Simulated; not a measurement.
# How Te2Mo absorbs and reflects light, part 2 of 2

Aim: the dielectric function of Te2Mo, and the optical constants that follow from it.

DFT, PBE, plane-wave PAW, default files, scalar-relativistic, independent-particle optical response without local fields.

So far. Step 2 (Ground state and bands): There is a gap, 0.71 eV on the path, so no carriers' term is needed. The cell is left with a pressure of 2.9 GPa and forces up to 0.17 eV/Å, as it stands unrelaxed at this level.

### 3. Spectrum (continued)

Refractive index n and extinction k against photon energy:

```tsv
photon energy (eV)	n, E ∥ x or y	k, E ∥ x or y	n, E ∥ z	k, E ∥ z
0	4.58	0	3.77	0
2	4.48	1.79	4.38	1.38
4	2.61	3.01	4.14	3.38
6	0.827	2.02	2.55	1.83
8	2.06	1.65	1.36	2.16
10	0.782	1.88	0.588	2.02
12	0.733	1.43	0.951	1.70
14	0.468	1.11	0.305	1.17
16	0.348	0.817	0.316	0.788
18	0.335	0.531	0.296	0.520
```

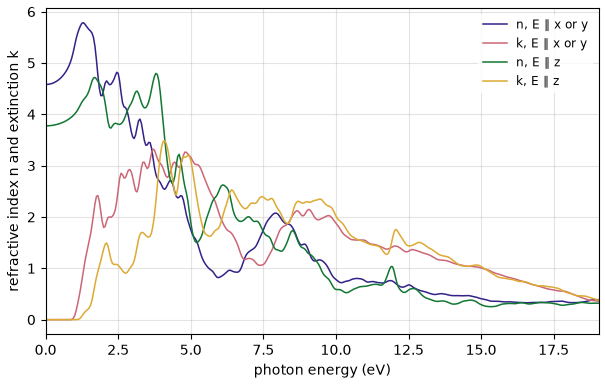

Refractive index n and extinction k against photon energy.

The reflectivity at normal incidence has structure finer than the step of the table below, so its rows give means over 1 eV, whole bins alone (the curve runs from 0 to 19.1 eV). Peaks (eV: height): E ∥ x or y 1.7: 52.8, 3.8: 55.4, 5.4: 63.3, 9.9: 53.5, 15.3: 47.3; E ∥ z 4.1: 56.8, 5.0: 57.9, 7.8: 49.4, 9.9: 65.0, 12.2: 55.4, 14.0: 60.2, 15.2: 59.0.

Reflectivity at normal incidence against photon energy; means over each step:

```tsv
photon energy (eV)	E ∥ x or y (%)	E ∥ z (%)
1	46.9	36.5
2	49.5	40.8
3	51.2	40.8
4	52.7	50.9
5	59.0	49.6
6	53.5	37.8
7	24.8	44.1
8	30.5	44.7
9	44.5	50.4
10	50.1	61.7
11	43.5	48.3
12	42.0	44.8
13	45.5	55.1
14	43.9	56.8
15	45.0	54.9
16	44.4	47.0
17	39.0	41.3
18	33.8	38.8
```

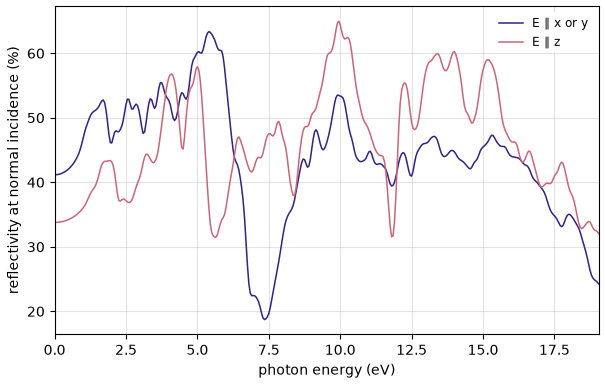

Reflectivity at normal incidence against photon energy.

Loss function −Im 1/ε at q → 0 against energy loss; read off at these points:

```tsv
energy loss (eV)	E ∥ x or y	E ∥ z
0	0	0
1	9.9e-4	5.1e-6
2	0.0297	0.0272
3	0.0477	0.0243
4	0.0624	0.0343
5	0.0649	0.0673
6	0.147	0.0961
7	0.314	0.111
8	0.140	0.139
9	0.142	0.123
10	0.171	0.121
11	0.267	0.269
12	0.314	0.224
13	0.362	0.238
14	0.494	0.335
15	0.592	0.452
16	0.915	0.958
17	1.52	1.48
18	2.29	2.41
19	3.54	3.88
```

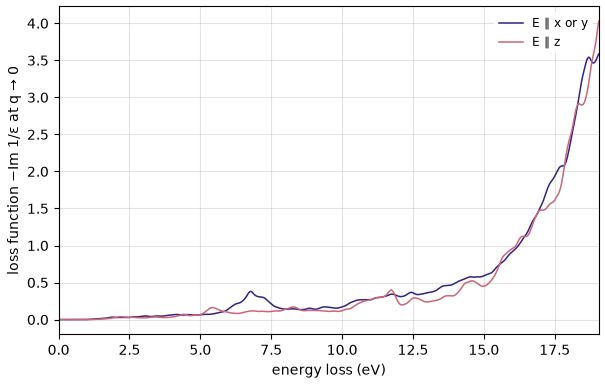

Loss function −Im 1/ε at q → 0 against energy loss.

Optical constants at common wavelengths, from n + ik = √ε:

```tsv
wavelength (nm)	n xy	k xy	R (%) xy	1/α xy	n z	k z	R (%) z	1/α z
1550	4.94	0.000	44.0	over 1 mm	3.91	0.000	35.1	over 1 mm
1064	5.68	0.485	49.3	174 nm	4.15	0.019	37.4	4.5 µm
532	4.66	2.041	48.5	21 nm	3.80	1.083	37.2	39 nm
450	4.13	2.773	51.4	13 nm	3.97	0.905	37.8	40 nm
365	3.50	3.066	52.8	9.5 nm	4.13	1.674	43.2	17 nm
308	2.58	2.975	52.4	8.2 nm	3.98	3.426	56.5	7.2 nm
193	0.95	1.666	42.3	9.2 nm	2.22	2.520	46.9	6.1 nm
```

Rows near the edge hang on the gap, which this functional as a rule makes too small, and phonon-assisted absorption is left out.

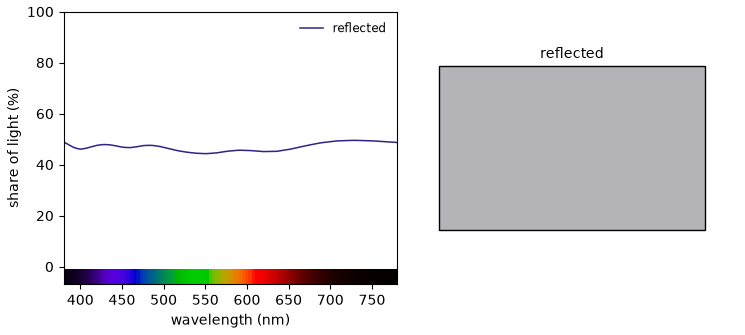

Light reflected across the visible range, with the colour that it makes of daylight (sRGB).

In reflection the computed colour is light grey: x = 0.310, y = 0.323, luminous reflectivity 45 %.

The f-sum over the summed bands holds 66.5 of the cell's 92 electrons outside the frozen cores, 56 of which lie in bands more than 12 eV below the Fermi level, whose transitions come at higher energies. Up to 19 eV the strength has a mean oscillator energy of 4.1 eV, well above the main peak, so higher transitions carry much of it.

### 4. Outcome

| Property | Result |
| --- | --- |
| gap on the path | 0.712 eV |
| least direct gap on the path | 1.04 eV |
| electronic dielectric constant ε∞, mean over x, y and z (by symmetry where fewer were run) (independent particles) | 18.7 |
| absorption onset, first axis (α over 10⁴ cm⁻¹, or the direct gap if that lies higher) | 1.04 eV |
| main peak of Im epsilon, first axis | 2.56 eV |
| photocurrent from vertical transitions in a film 500 nm thick on a perfect mirror (two passes), AM1.5G, no front reflection, all carriers collected | 45.8 mA/cm² |

At this level (PBE, independent particles) Te2Mo has a mean ε∞ = 18.7 and n = 4.94 at 1550 nm (E ∥ x); absorption sets in near 1.0 eV, and Im ε peaks at 2.6 eV (E ∥ x). The gap is indirect (0.71 eV), so absorption without phonons can begin only at the direct gap of 1.04 eV. Absorption passes 10⁴ cm⁻¹ from the direct gap on, 1.04 eV, in the infrared, so it absorbs across the visible. Distinct maxima of Im ε, read by a parabola through the highest points, lie at 1.73 eV (24), 2.56 eV (26), 3.32 eV (23) and 3.64 eV (22) for E ∥ x or y. The static values by axis are 20.97 (xy), 14.25 (z). The f-sum over the summed bands holds 66.5 of the cell's 92 electrons outside the frozen cores, 56 of which lie in bands more than 12 eV below the Fermi level, whose transitions come at higher energies. Up to 19 eV the strength has a mean oscillator energy of 4.1 eV, well above the main peak, so higher transitions carry much of it. In reflection the computed colour is light grey: x = 0.310, y = 0.323, luminous reflectivity 45 %. Excitons and phonon-assisted transitions are missing, and so are local fields; PBE gaps are as a rule too small, which pulls the onset down and ε∞ up. In the base run ε includes the program's bounded estimate of what the bands above those summed add. Spin-orbit coupling is left out although heavy atoms are present. Besides steps told in other documents, this task had 1 step that ran out of time; those not told in a step above aren't shown.

Comparison with the measured values:

| quantity | measured | PBE | PBE, no local fields |
| --- | --- | --- | --- |
| band gap (least gap) (eV) | 0.88 | 0.71 (-0.17 eV) | - |
| refractive index (at 1550 nm) | 4.84 | - | 4.94 (+2.0 %) |

Measured values from arxiv:1407.1219 (2014) and pmc:9306003 (2022).

Verdict: The band gap is off by -0.17 eV. An optical gap can lie under the band gap by the exciton's binding. Spin-orbit coupling, left out here, can change the gap with such heavy elements. Zero-point and thermal motion shift the measured gap. The refractive index is off by +2.0 %: good agreement. No cell relaxation is part of this session.

Measured cost of this study's runs, whether or not they are used above (PBE, Te2Mo, 6 atoms, k-mesh 7×7×2, cutoff 420 eV), all on 4 threads of Arm Neoverse V1, shared host:

| run | dense mesh | wall time |
| --- | --- | --- |
| SCF and bands | – | 6.8 s |
| SCF and optical response | 9×9×2 | 3.3 min |

[Logs are printed without paths, hosts, clocks, repeated set-up lines and the standing remarks that a program may print on its own settings, such as how far it seeks lower states.]

[Hosts, paths, dates, database ids (printed as entryN), source tags and the programs' standing remarks are cut or masked in the printed files.]
